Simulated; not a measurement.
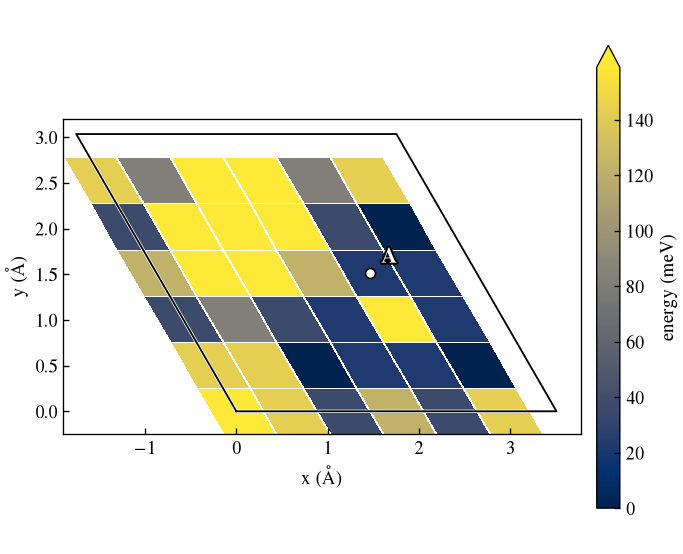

F on a two-dimensional sheet of Te₂Mo (1H type) (3 atoms of substrate and one adsorbate in a 1 × 1 cell). 
- F is moved over the surface cell; relaxed at each place: the height of the adsorbate's atoms; substrate rigid; the origin of the map has the adsorbate above Te3.
- Places are given modulo a cell vector. The map is drawn in real space over the plane of the surface.
- The scan uses a 6 × 6 grid; 10 points were computed and 26 follow by symmetry.
- All energies are given in meV relative to the lowest grid point.
- Energies and slopes of some neighbouring points disagree (a jump in structure or state, or too coarse a mesh). At some places the adsorbate sinks to or below the level of the top layer. The magnetic moment jumps between some neighbouring points. With one adsorbate in each 1 × 1 cell, its nearest image is 3.5 Å away, so neighbouring adsorbates interact.
- All numbers below come from an electronic-structure code, DFT PBE+D3(BJ), scalar-relativistic, plane waves, PAW. Settings: cutoff 420 eV, k-mesh 9×9×1, gaussian smearing 0.05 eV, spin-polarised.

The picture shows one coloured cell a grid point, the outline of one cell of the plane, one colour for all values above the top of the scale, the point A.

### Is A at rest? If not, where is it pushed?

A, at (4/6, 3/6) of the cell vectors, is not a stationary point. The computed force is 0.23 eV/Å in the plane, pointing up and right in the picture (components 0.10 and 0.20 eV/Å).

PAW datasets: the set soft_1.

Run time: the run behind this (4 atoms in its input) took 33 min on 2 threads of Arm Neoverse N1. Command: `dft run input.yaml --threads 2 --pin off --max-ram 6144MiB --backend cpu --events-out ev --progress --plain --runs-dir out`. The host was shared with other jobs. The program was a development build.
